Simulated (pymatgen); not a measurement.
# X-ray and neutron powder patterns of Li₂CO₃

Li₂CO₃ in the hexagonal space group P6₃/mcm; a = 4.457 Å and c = 5.125 Å. Both patterns were computed from this one structure by kinematic theory, for Mo Kα₁ radiation (0.7093 Å) and neutrons of 1.622 Å (nuclear scattering alone). The axis Q = 4π sin θ/λ doesn’t depend on the wavelength, so lines of the same planes stand at the same place.

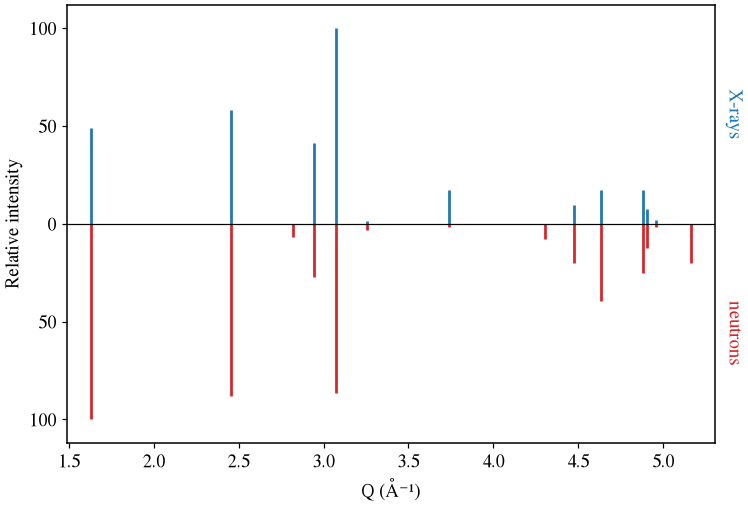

In the range that both cover, (111) (d = 2.044 Å) is the strongest line with X-rays and (100) (d = 3.860 Å) with neutrons. (100) goes from 49 % with X-rays to 100 % with neutrons. X-rays scatter from electrons, so O with 8 of them outweighs Li with 3, and the atoms' scattering falls off towards high Q. Neutrons scatter from nuclei, without such a fall-off, and with scattering lengths that have nothing to do with the number of electrons: 5.8 fm for O, 6.6 fm for C and −1.9 fm for Li. The negative sign of Li means a phase opposite to that of the other nuclei. The X-ray pattern was computed with B factors of 0.5 to 0.7 Å², the neutron pattern with B factors of 0.7 to 1.0 Å². Both patterns are scaled to their strongest line in the range shown, and some weak lines are left out.

Run times and hardware (pymatgen, Li2CO3), all on 1 thread of Arm Neoverse V2, shared host:

| run | wall time |
| --- | --- |
| X-ray powder pattern | 1.2 s |
| neutron powder pattern | 1.2 s |
